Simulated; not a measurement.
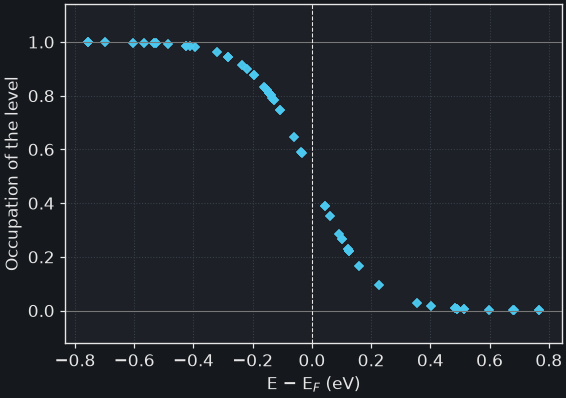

Occupations of the one-electron levels of the k mesh against their energy, from a run on Os, space group P6_3/mmc, 2 atoms in the cell, with the program.

Question: Name the smearing function and its width.

Answer: Fermi-Dirac smearing with a width of 0.1 eV. The occupations stay between 0 and 1 and have long exponential tails; the slope at the Fermi level is 1/(4 × width).

Cost: the run behind this (2 atoms in its input) took 7.1 s on one thread of AMD EPYC 9R45 (Zen 5). The host was shared, so the time is rough. The program was a development build.
